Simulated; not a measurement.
# Run report: Zn₁₆Se₁₅F (charge +1), geometry relaxation (part 1 of 2)

Zn₁₆Se₁₅F (defect cell, 32 atoms in the cell, total charge +1), computed with DFT PBE, scalar-relativistic, plane waves, PAW, no spin polarisation.

The structure derives from a Materials Project entry. It belongs to a series of runs on one base structure; here: F_Se, charge +1, atoms relaxed at the host's cell.

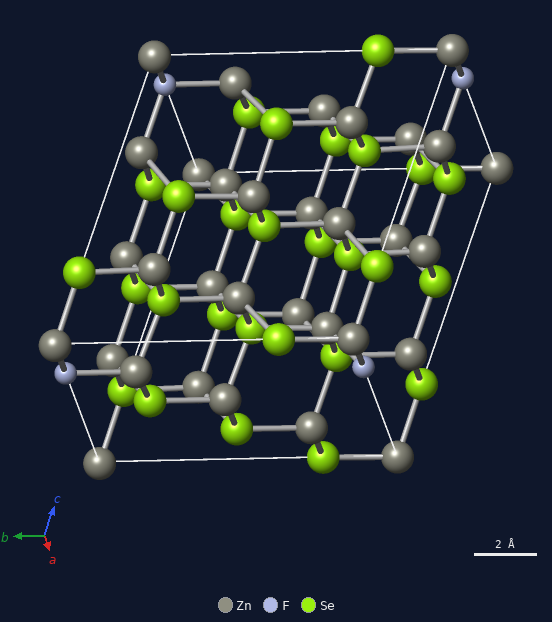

The input geometry (ball-and-stick view of the cell of the calculation, seen at an oblique angle). Near neighbours in the crystal (not all of them lie inside the picture): Zn has 1 F at 2.34 Å and 3 Se at 2.50 Å; Zn has 4 Se at 2.48 to 2.50 Å; F has 4 Zn at 2.34 Å; Se has 4 Zn at 2.48 to 2.50 Å.

Input file
```yaml
crystal:
  lattice:
    - [5.7317610629, -5.7317610629, 5.7317610629]
    - [-5.7317610629, 5.7317610629, 5.7317610629]
    - [-5.7317610629, -5.7317610629, -5.7317610629]
  atoms:
    - { symbol: Zn, position: [0.25, 0.7643307235, 0.0] }
    - { symbol: Zn, position: [0.5028004561, 0.7502692407, 0.7502692407] }
    - { symbol: Zn, position: [0.7474687846, 0.7471995439, 0.4974687846] }
    - { symbol: Zn, position: [0.0143307235, 0.0, 1.0] }
    - { symbol: Zn, position: [0.25, 0.0, 0.7643307235] }
    - { symbol: Zn, position: [0.0002692407, 0.7502692407, 0.2528004561] }
    - { symbol: Zn, position: [0.7525312154, 0.2497307593, 0.0] }
    - { symbol: Zn, position: [0.4997307593, 0.0, 0.5025312154] }
    - { symbol: Zn, position: [0.7525312154, 0.0, 0.2497307593] }
    - { symbol: Zn, position: [0.0002692407, 0.2528004561, 0.7502692407] }
    - { symbol: Zn, position: [0.4997307593, 0.5025312154, 0.0] }
    - { symbol: Zn, position: [0.25, 0.2497307593, 0.5025312154] }
    - { symbol: Zn, position: [0.7474687846, 0.4974687846, 0.7471995439] }
    - { symbol: Zn, position: [0.4856692765, 0.2356692765, 0.2356692765] }
    - { symbol: Zn, position: [-0.0028004561, 0.4974687846, 0.4974687846] }
    - { symbol: Zn, position: [0.25, 0.5025312154, 0.2497307593] }
    - { symbol: F, position: [0.25, 0.0, 0.0] }
    - { symbol: Se, position: [0.4980685663, 0.0, 0.7539015347] }
    - { symbol: Se, position: [0.75, 0.0, 0.5] }
    - { symbol: Se, position: [0.0039015347, 0.2480685663, 0.0] }
    - { symbol: Se, position: [0.25, 0.2480685663, 0.7539015347] }
    - { symbol: Se, position: [0.0039015347, 0.0, 0.2480685663] }
    - { symbol: Se, position: [0.75, 0.5, 0.0] }
    - { symbol: Se, position: [0.4960984653, 0.2460984653, 0.4941670316] }
    - { symbol: Se, position: [0.7441670316, 0.2460984653, 0.2460984653] }
    - { symbol: Se, position: [0.0019314337, 0.5058329684, 0.7519314337] }
    - { symbol: Se, position: [0.4980685663, 0.7539015347, 0.0] }
    - { symbol: Se, position: [0.25, 0.5, 0.5] }
    - { symbol: Se, position: [0.7558329684, 0.7519314337, 0.7519314337] }
    - { symbol: Se, position: [0.4960984653, 0.4941670316, 0.2460984653] }
    - { symbol: Se, position: [0.0019314337, 0.7519314337, 0.5058329684] }
    - { symbol: Se, position: [0.25, 0.7539015347, 0.2480685663] }
  host:
    lattice:
      - [0.0, 2.8658805314, 2.8658805314]
      - [2.8658805314, 0.0, 2.8658805314]
      - [2.8658805314, 2.8658805314, 0.0]
    atoms:
      - { symbol: Zn, position: [0.0, 0.0, 0.0] }
      - { symbol: Se, position: [0.75, 0.75, 0.75] }
total_charge: 1
basis:
  ecutwfc: 420
  xc_grid: 2
kpoints:
  mp_grid: { grid: [2, 2, 2], shift: [0.5, 0.5, 0.5] }
hamiltonian:
  xc: pbe
scf:
  occupations: { method: gaussian, width: 0.02 }
output:
  forces: true
  stress: false
  eigenvalues: true
  charged_corrections:
    defect_position: [0.25, 0.0, 0.0]
    epsilon: [[10.7895, 0.0, 0.0], [0.0, 10.7895, 0.0], [0.0, 0.0, 10.7895]]
relax:
  adjacent_minimum: "off"
  f_tol: 0.03
  max_steps: 40
```

Machine: 8 threads of Arm Neoverse V1, 24 GiB of memory available, shared host.

Command:
```bash
dft run input.yaml --threads 8 --pin off --max-ram 16384MiB --backend cpu --events-out ev --progress --plain --runs-dir out
```

Log
```
Engine: dft, aarch64-unknown-linux-gnu
Pseudopotentials: kind: paw
Pseudopotential: Zn, paw, valence charge 12, recommended cutoff 420 eV (normal), Zn.paw
Pseudopotential: F, paw, valence charge 7, recommended cutoff 420 eV (normal), F.paw
Pseudopotential: Se, paw, valence charge 16, recommended cutoff 420 eV (normal), Se.paw
Functional definition: PBE
  parameter kappa = 0.804
  parameter beta = 0.06672455060314922
  exchange = pbe_x(kappa = kappa, mu = beta*pi^2/3)
  correlation = pbe_c(beta = beta)
Crystal: 32 atoms, lattice volume = 753.224 Å³
Basis set: ecut = 420 eV, 14771 PW (Γ), exchange–correlation on 144×144×144 points (8 copies of the dense FFT grid, shifted against one another)
Bands: 263, of which v1, the nominal top of the filled ones, is band 219 counted from 1 (218 counted from 0)
Symmetry: 24 space group operations
Space group: I-43m (ITA 217), of the structure as read, at distance tolerance 9.1e-5 Å
k-points: 2 of 8 (time reversal used)
Non-local potential: Zn, projectors of the file, l = 0: 2, l = 1: 2, l = 2: 3, l = 3: 1
Non-local potential: F, projectors of the file, l = 0: 2, l = 1: 2, l = 2: 1
Non-local potential: Se, projectors of the file, l = 0: 2, l = 1: 2, l = 2: 3, l = 3: 1
PAW form: soft (Blöchl's): semilocal exchange-correlation on the pseudo side does not see the compensation charge
PAW one-centre angular grid: Zn, 590 points (default); XC on 64 Gauss nodes
PAW one-centre angular grid: F, 110 points (default); XC on 64 Gauss nodes
PAW one-centre angular grid: Se, 590 points (default); XC on 64 Gauss nodes
Initial density: superposition of atomic densities (neutral atoms scaled as one to the charged cell's electrons: chi_scale 0, normalization atom), corrected by the library's trained network
Initial wavefunctions: pseudopotential atomic-orbital guess
Functional: x = pbe(κ = 0.804, μ = 0.2195149727645171), c = pbe(β = 0.06672455060314922)
SCF iter   1: F=—  HF=-135977.003547 eV  |F-HF|=—  |Δ(HF+E_count)|=         —  Δρ=9.97e-3  dr2=4.99e-1  ethr=1.77e-3  ⟨swp⟩=6.0  Hψ=2061  notcnv=0  defer=3
preconditioner: auto → Resta (q_TF=auto, 2.493 Å⁻¹)  ε∞=5.4  [insulator: Δε(μ)=1.978 eV  Ē_g=10.968 eV  σ=0.020 eV  W_gap=1.00  n_scr=200 (ndim 8)  ℏωp=23.0 eV  f_vac=0.132  D(μ)=0.00/eV (n_scr^D=0)  ε∞_Penn≈5.4]
SCF iter   2: F=—  HF=-135976.834877 eV  |F-HF|=—  |Δ(HF+E_count)|=   1.69e-1  Δρ=2.75e-3  dr2=5.61e-2  ethr=1.14e-4  ⟨swp⟩=2.0  Hψ=870  notcnv=0  defer=80
SCF iter   3: F=—  HF=-135976.798471 eV  |F-HF|=—  |Δ(HF+E_count)|=   3.64e-2  Δρ=2.09e-3  dr2=3.08e-2  ethr=1.28e-5  ⟨swp⟩=2.0  Hψ=710  notcnv=0  defer=80
SCF iter   4: F=—  HF=-135976.786907 eV  |F-HF|=—  |Δ(HF+E_count)|=   1.16e-2  Δρ=7.45e-4  dr2=2.35e-3  ethr=7.04e-6  ⟨swp⟩=2.0  Hψ=710  notcnv=0  defer=80
SCF iter   5: F=—  HF=-135976.787895 eV  |F-HF|=—  |Δ(HF+E_count)|=   9.89e-4  Δρ=3.45e-4  dr2=6.59e-4  ethr=5.37e-7  ⟨swp⟩=2.0  Hψ=884  notcnv=0  defer=80
SCF iter   6: F=—  HF=-135976.787683 eV  |F-HF|=—  |Δ(HF+E_count)|=   2.12e-4  Δρ=1.10e-4  dr2=7.94e-5  ethr=1.50e-7  ⟨swp⟩=2.0  Hψ=884  notcnv=0  defer=80
SCF iter   7: F=—  HF=-135976.787694 eV  |F-HF|=—  |Δ(HF+E_count)|=   1.01e-5  Δρ=4.82e-5  dr2=2.70e-5  ethr=5.14e-9  ⟨swp⟩=10.0  Hψ=2817  notcnv=0
SCF iter   8: F=-135976.787717 eV  HF=-135976.787721 eV  |F-HF|=3.47e-6  |Δ(HF+E_count)|=   2.72e-5  Δρ=3.34e-5  dr2=7.37e-6  ethr=5.14e-9  ⟨swp⟩=6.0  Hψ=1958  notcnv=0
SCF 1 converged in 8 iterations: F = -135976.787717 eV  dr2 = 7.37e-6
  greatest PAW one-centre occupation: 1.000 electrons in one spin orbital (limit 2), on the Se atom at site 25 (counted from 0), in its partial waves of l = 2
relax step   1: F+E_penalty+E_count = -135976.78771723 eV  Δ(F+E_penalty+E_count) = +0.000e0 eV  max|allowed force component| = 3.288e-1 eV/Å  Δτ_max = 0.0000 Å  (8 SCF iters, dr2 threshold 2.25e-5 eV, accepted)
Initial density: handed on by an earlier stage of this run
Initial wavefunctions: those handed on with the density
iter 1 solved again at ethr=1.88e-5 eV; its pass at ethr=3.10e-3 eV (dr2=8.24e-2 eV) is discarded
SCF iter   1: F=—  HF=-135976.937919 eV  |F-HF|=—  |Δ(HF+E_count)|=         —  Δρ=4.58e-3  dr2=8.36e-2  ethr=1.88e-5  ⟨swp⟩=2.0  Hψ=1517  notcnv=0  defer=80
preconditioner: auto → Resta (q_TF=auto, 2.493 Å⁻¹)  ε∞=5.5  [insulator: Δε(μ)=2.089 eV  Ē_g=10.797 eV  σ=0.020 eV  W_gap=1.00  n_scr=200 (ndim 8)  ℏωp=23.0 eV  f_vac=0.137  D(μ)=0.00/eV (n_scr^D=0)  ε∞_Penn≈5.5]
SCF iter   2: F=—  HF=-135976.907753 eV  |F-HF|=—  |Δ(HF+E_count)|=   3.02e-2  Δρ=2.26e-3  dr2=1.85e-2  ethr=1.88e-5  ⟨swp⟩=2.0  Hψ=742  notcnv=0  defer=80
SCF iter   3: F=—  HF=-135976.901731 eV  |F-HF|=—  |Δ(HF+E_count)|=   6.02e-3  Δρ=8.68e-4  dr2=6.19e-3  ethr=4.22e-6  ⟨swp⟩=2.0  Hψ=742  notcnv=0  defer=80
SCF iter   4: F=—  HF=-135976.900564 eV  |F-HF|=—  |Δ(HF+E_count)|=   1.17e-3  Δρ=2.30e-4  dr2=9.66e-4  ethr=1.41e-6  ⟨swp⟩=2.0  Hψ=742  notcnv=0  defer=80
SCF iter   5: F=—  HF=-135976.900500 eV  |F-HF|=—  |Δ(HF+E_count)|=   6.38e-5  Δρ=6.35e-5  dr2=5.53e-5  ethr=2.21e-7  ⟨swp⟩=2.0  Hψ=881  notcnv=0  defer=80
SCF iter   6: F=—  HF=-135976.900535 eV  |F-HF|=—  |Δ(HF+E_count)|=   3.45e-5  Δρ=8.94e-5  dr2=3.50e-5  ethr=1.26e-8  ⟨swp⟩=2.0  Hψ=764  notcnv=0  defer=80
SCF iter   7: F=-135976.900516 eV  HF=-135976.900515 eV  |F-HF|=1.95e-7  |Δ(HF+E_count)|=   1.95e-5  Δρ=1.11e-5  dr2=9.97e-7  ethr=1.54e-9  ⟨swp⟩=8.5  Hψ=2386  notcnv=0
SCF 2 converged in 7 iterations: F = -135976.900516 eV  dr2 = 9.97e-7
  greatest PAW one-centre occupation: 1.000 electrons in one spin orbital (limit 2), on the Se atom at site 31 (counted from 0), in its partial waves of l = 2
relax step   2: F+E_penalty+E_count = -135976.90051559 eV  Δ(F+E_penalty+E_count) = -1.128e-1 eV  max|allowed force component| = 1.547e-1 eV/Å  Δτ_max = 0.0676 Å  (7 SCF iters, dr2 threshold 6.76e-6 eV, accepted)
SCF iter   1: F=—  HF=-135976.996582 eV  |F-HF|=—  |Δ(HF+E_count)|=         —  Δρ=5.57e-3  dr2=1.25e-1  ethr=3.08e-4  ⟨swp⟩=4.5  Hψ=1088  notcnv=0  defer=80
preconditioner: auto → Resta (q_TF=auto, 2.493 Å⁻¹)  ε∞=5.5  [insulator: Δε(μ)=2.290 eV  Ē_g=10.799 eV  σ=0.020 eV  W_gap=1.00  n_scr=200 (ndim 8)  ℏωp=23.0 eV  f_vac=0.140  D(μ)=0.00/eV (n_scr^D=0)  ε∞_Penn≈5.5]
SCF iter   2: F=—  HF=-135976.953070 eV  |F-HF|=—  |Δ(HF+E_count)|=   4.35e-2  Δρ=2.75e-3  dr2=2.78e-2  ethr=2.86e-5  ⟨swp⟩=2.0  Hψ=902  notcnv=0  defer=80
SCF iter   3: F=—  HF=-135976.944794 eV  |F-HF|=—  |Δ(HF+E_count)|=   8.28e-3  Δρ=1.15e-3  dr2=1.01e-2  ethr=6.34e-6  ⟨swp⟩=2.0  Hψ=742  notcnv=0  defer=80
SCF iter   4: F=—  HF=-135976.943193 eV  |F-HF|=—  |Δ(HF+E_count)|=   1.60e-3  Δρ=2.71e-4  dr2=1.39e-3  ethr=2.30e-6  ⟨swp⟩=2.0  Hψ=742  notcnv=0  defer=80
SCF iter   5: F=—  HF=-135976.942982 eV  |F-HF|=—  |Δ(HF+E_count)|=   2.11e-4  Δρ=8.30e-5  dr2=8.06e-5  ethr=3.18e-7  ⟨swp⟩=2.0  Hψ=725  notcnv=0  defer=80
SCF iter   6: F=—  HF=-135976.943040 eV  |F-HF|=—  |Δ(HF+E_count)|=   5.85e-5  Δρ=1.10e-4  dr2=5.28e-5  ethr=1.84e-8  ⟨swp⟩=2.0  Hψ=734  notcnv=0  defer=80
SCF iter   7: F=—  HF=-135976.943010 eV  |F-HF|=—  |Δ(HF+E_count)|=   3.00e-5  Δρ=1.56e-5  dr2=1.83e-6  ethr=1.20e-8  ⟨swp⟩=2.0  Hψ=702  notcnv=0  defer=80
SCF iter   8: F=-135976.943012 eV  HF=-135976.943011 eV  |F-HF|=2.41e-7  |Δ(HF+E_count)|=   1.03e-6  Δρ=5.57e-6  dr2=3.08e-7  ethr=3.41e-10  ⟨swp⟩=9.5  Hψ=2404  notcnv=0
SCF 3 converged in 8 iterations: F = -135976.943012 eV  dr2 = 3.08e-7
  greatest PAW one-centre occupation: 1.000 electrons in one spin orbital (limit 2), on the Se atom at site 26 (counted from 0), in its partial waves of l = 2
relax step   3: F+E_penalty+E_count = -135976.94301157 eV  Δ(F+E_penalty+E_count) = -4.250e-2 eV  max|allowed force component| = 3.202e-2 eV/Å  Δτ_max = 0.0807 Å  (8 SCF iters, dr2 threshold 1.50e-6 eV, accepted)
SCF iter   1: F=—  HF=-135976.944980 eV  |F-HF|=—  |Δ(HF+E_count)|=         —  Δρ=6.29e-4  dr2=1.78e-3  ethr=8.01e-6  ⟨swp⟩=3.0  Hψ=921  notcnv=0  defer=80
preconditioner: auto → Resta (q_TF=auto, 2.493 Å⁻¹)  ε∞=5.5  [insulator: Δε(μ)=2.314 eV  Ē_g=10.794 eV  σ=0.020 eV  W_gap=1.00  n_scr=200 (ndim 8)  ℏωp=23.0 eV  f_vac=0.140  D(μ)=0.00/eV (n_scr^D=0)  ε∞_Penn≈5.5]
SCF iter   2: F=—  HF=-135976.944465 eV  |F-HF|=—  |Δ(HF+E_count)|=   5.16e-4  Δρ=3.11e-4  dr2=3.70e-4  ethr=4.06e-7  ⟨swp⟩=2.0  Hψ=829  notcnv=0  defer=80
SCF iter   3: F=—  HF=-135976.944377 eV  |F-HF|=—  |Δ(HF+E_count)|=   8.78e-5  Δρ=1.28e-4  dr2=1.13e-4  ethr=8.44e-8  ⟨swp⟩=2.0  Hψ=734  notcnv=0  defer=80
SCF iter   4: F=—  HF=-135976.944367 eV  |F-HF|=—  |Δ(HF+E_count)|=   9.84e-6  Δρ=3.75e-5  dr2=1.66e-5  ethr=2.58e-8  ⟨swp⟩=2.0  Hψ=722  notcnv=0  defer=80
SCF iter   5: F=—  HF=-135976.944218 eV  |F-HF|=—  |Δ(HF+E_count)|=   1.49e-4  Δρ=1.52e-5  dr2=1.82e-6  ethr=3.78e-9  ⟨swp⟩=2.0  Hψ=734  notcnv=0  defer=80
SCF iter   6: F=—  HF=-135976.944218 eV  |F-HF|=—  |Δ(HF+E_count)|=   9.10e-8  Δρ=1.02e-5  dr2=7.26e-7  ethr=4.16e-10  ⟨swp⟩=2.0  Hψ=734  notcnv=0  defer=80
SCF iter   7: F=—  HF=-135976.944218 eV  |F-HF|=—  |Δ(HF+E_count)|=   4.90e-8  Δρ=3.31e-6  dr2=1.07e-7  ethr=1.66e-10  ⟨swp⟩=2.0  Hψ=690  notcnv=0  defer=80
SCF iter   8: F=-135976.944218 eV  HF=-135976.944218 eV  |F-HF|=6.40e-10  |Δ(HF+E_count)|=   3.37e-8  Δρ=8.35e-7  dr2=6.73e-9  ethr=2.28e-11  ⟨swp⟩=9.5  Hψ=2211  notcnv=0
SCF 4 converged in 8 iterations: F = -135976.944218 eV  dr2 = 6.73e-9
  greatest PAW one-centre occupation: 1.000 electrons in one spin orbital (limit 2), on the Se atom at site 17 (counted from 0), in its partial waves of l = 2
relax step   4: F+E_penalty+E_count = -135976.94421775 eV  Δ(F+E_penalty+E_count) = -1.206e-3 eV  max|allowed force component| = 7.597e-3 eV/Å  Δτ_max = 0.0072 Å  (8 SCF iters, accepted)
```

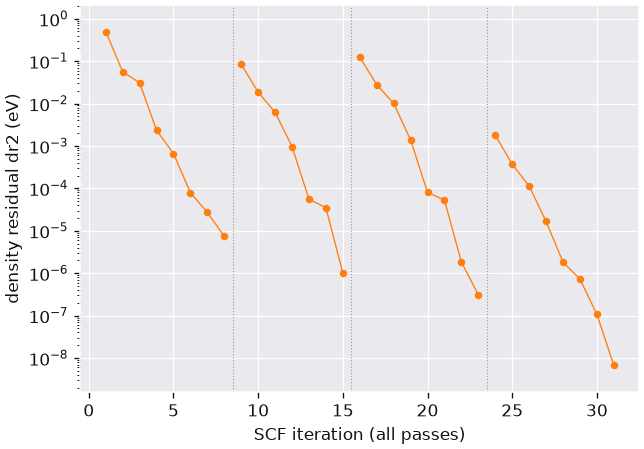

Convergence of the self-consistent field: density residual dr2 against the SCF iteration. The dotted lines part the SCF passes of the relaxation: geometry steps, rejected trials and re-solves on a re-selected basis. The passes take 8, 7, 8 and 8 iterations.

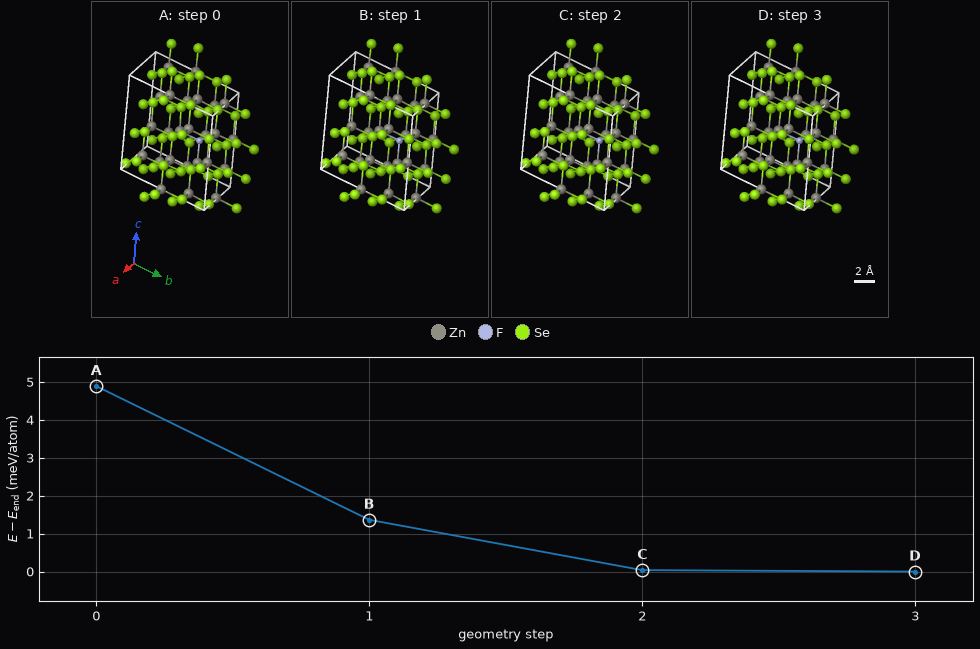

Frames of the relaxation (ball-and-stick view of the cell of the calculation (origin shifted), with bonded neighbours outside it, seen slightly off an axis) above the curves, on which the letters mark them (the first geometry is step 0 here and step 1 in the log).

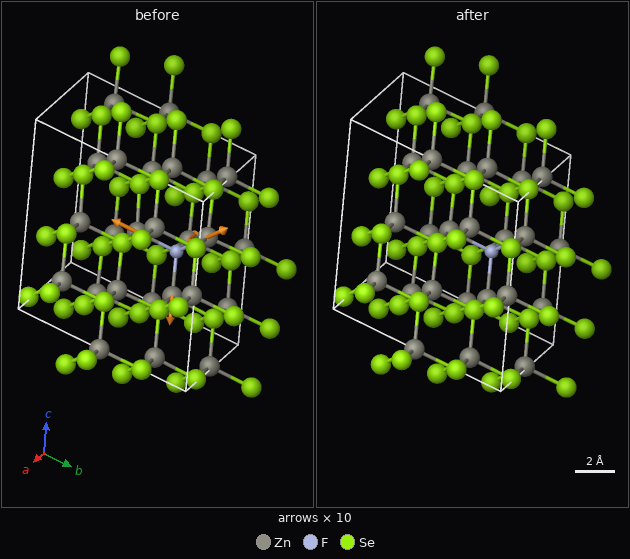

Before (left) and after (right) the relaxation, at one scale (ball-and-stick view of the cell of the calculation (origin shifted), with bonded neighbours outside it, seen slightly off an axis). The orange arrows give the displacements, magnified 10 times. The largest moves, 0.15 Å, are those of Zn1, Zn4, Zn5 and Zn14. Largest moves by element: Zn 0.15 Å, Se 0.01 Å. F stays in place. The cell doesn't change. Distances before and after: Zn14–F17 2.340 → 2.494 Å, Zn14–Se24 2.499 → 2.460 Å, Zn10–Se19 2.493 → 2.484 Å, Zn10–Se20 2.484 → 2.479 Å. Among the angles that change: Zn1–Se27–Zn11 112.1° → 108.5°, Se18–Zn5–Se21 107.1° → 110.6°, F17–Zn5–Se18 111.7° → 108.3°. The energy falls by 4.9 meV per atom in 3 geometry steps. Largest force component: 0.33 eV/Å at the start, 0.0076 eV/Å at the end. (Atoms are counted from 1 in the order of the input.)

```
SCF converged after 8 iterations
Free energy (F): -135976.944218 eV
Harris-Foulkes:  -135976.944218 eV  (|F-HF|=6.40e-10)
Internal energy: -135976.944218 eV  (E = F + TS)
E sigma→0 (E₀):  -135976.944218 eV
Fermi energy:    6.748465 eV
--- Per-component energies (eV) ---
  E_band       = -6026.547352
  E_kinetic    = 4058.614397
  E_local      = -69850.860475  (includes V_loc(G=0)·N_el)
  E_nonlocal   = 973.080287
  E_hartree    = 32165.750249
  E_xc         = -3817.831429
  E_vxc        = -2379.732438  (∫ρ·V_xc dr)
  E_paw        = -58131.632939  (= ΣΔE_a)
  E_vpaw       = -3159.135716  (= ΣTr[D̂ρ^β])
  E_aug_tail   = -0.012290  (compensation charges beyond the density's cutoff)
  E_ewald      = -41374.052017
  E_smearing   = -0.000000  (= −TS)
  E_closure    = 0.000000  (closes the sum)
  E_deformation_potential = 11.737720  (in the stress; not in F)
  Σ components = -135976.944218   (vs F -135976.944218, Δ=0.00e0)
```

The PBE relaxation behind this (32 atoms in its input) needed 57 s of wall time on 8 threads of Arm Neoverse V1. The machine was shared, so the time is rough. The program was a development build.
